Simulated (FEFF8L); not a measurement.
# FeBO₃: extended fine structure at the Fe K edge

FeBO₃, trigonal, space group R3̄c (No. 167), a = 4.626 Å and c = 14.493 Å. The EXAFS of the Fe atoms was computed with FEFF from the structure: scattering paths within 4.2 Å, amplitude factor 1. Left: the oscillations, weighted by k². Right: the size of their Fourier transform over k from 3 to 14.5 1/Å. Ticks at the foot mark the neighbours' distances.

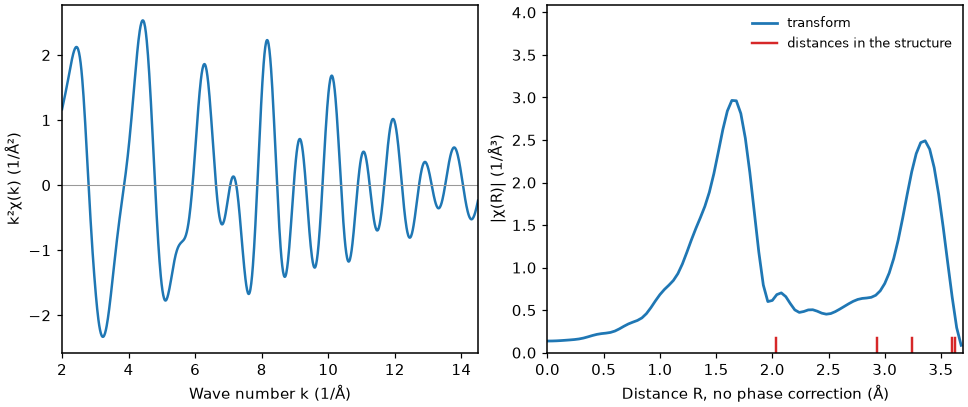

The transform's highest peak stands at 1.66 Å, 0.37 Å short of the nearest shell (six O at 2.03 Å): without a phase correction peaks appear at too small a distance. Farther out follow six B at 2.93 Å, six O at 3.24 Å and six Fe at 3.60 Å. Thermal motion is put in for 20 K by a Debye model, whose Debye temperature of 760 K is assumed. As all pairs share one Debye temperature, stiff bonds come out too soft and soft ones too stiff.

The run (FEFF8L, EXAFS paths, FeBO3, core hole full) took 49 s on 1 thread of AMD EPYC 7R43 (Zen 3), shared host.
